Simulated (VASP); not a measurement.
# Electron bands of CsPbCl₃, by element

CsPbCl₃, cubic, space group Pm3̄m (No. 221); a = 5.605 Å. Calculated in VASP with the PBEsol functional (8 × 8 × 8 k-points). The size of the dots shows how much of each state lies on each element, as shares of the weight projected on atoms.

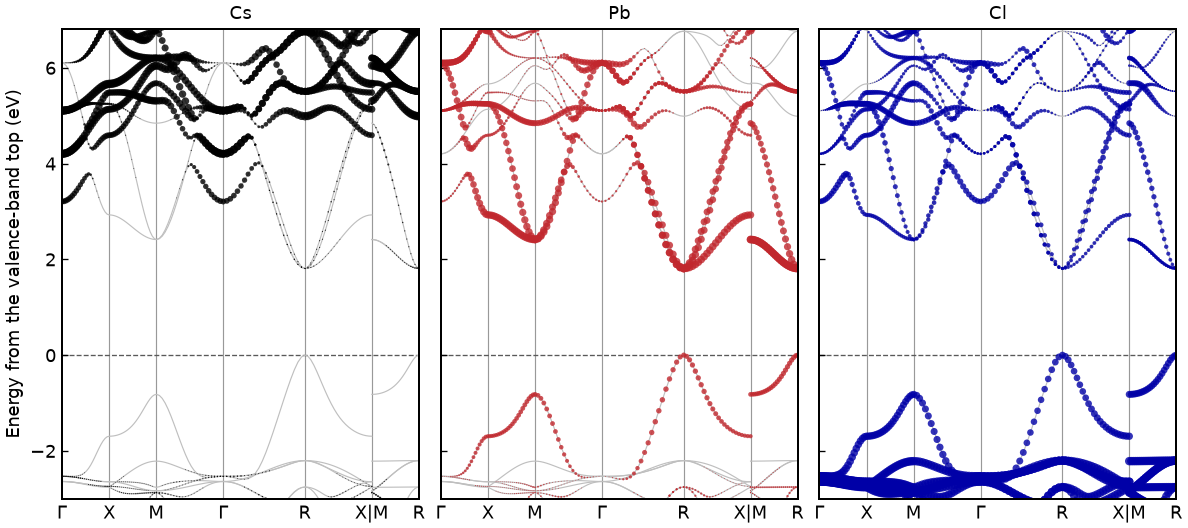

At the valence-band top, at R, 64 % of the weight lies on Cl and 36 % on Pb. At the conduction-band bottom, at R, 84 % of the weight lies on Pb, 14 % on Cl and 2 % on Cs. Both band edges lie at R on this path. The gap is 1.81 eV and direct on this path, to within 0.01 eV. Gaps from PBEsol tend to fall short of measured ones, often by a third or more. Spin–orbit coupling is left out; with Pb in the crystal it would split and shift some of these bands, gaps included.

Cost of the run (VASP, SCF and bands, PBEsol, CsPbCl3, 5 atoms, k-mesh 8×8×8, cutoff 400 eV): 2.3 min of wall time on 4 MPI ranks of Intel Xeon 6975P-C (Granite Rapids), shared host.
